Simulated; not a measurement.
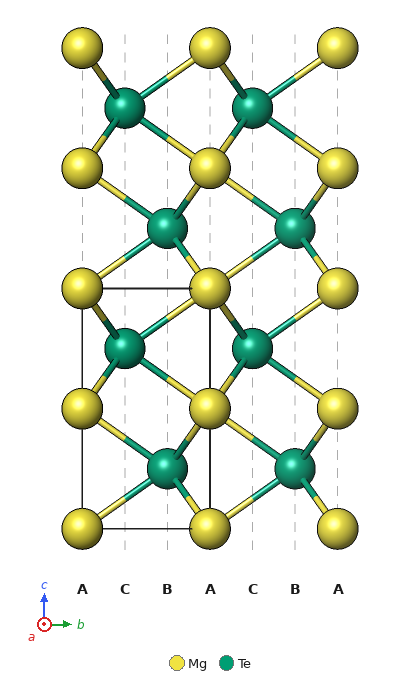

The picture looks along a close-packed row of the hexagonal mesh; c points upwards. The dashed lines mark the three columns A (0, 0), B (1/3, 2/3) and C (2/3, 1/3). The sequence starts with the first layer at or above the cell's origin.

The compound is MgTe, taken as the input geometry of an electronic-structure calculation (not necessarily at equilibrium).

Q: List the layers of one repeat.

A: Mg(A) – Te(B) – Mg(A) – Te(C) (four layers in 6.74 Å).

Q: How are the Te layers alone stacked?

A: Te layers alone: BC, the hexagonal close-packed type.

Q: Which positions between or in the Te layers do the other atoms fill?

A: Mg: two octahedral sites (per hexagonal cell).

Run time: the LDA single point behind this (4 atoms in its input) was stopped at its time limit after 6.5 s of wall time on one thread (processor not recorded). The program was a development build.
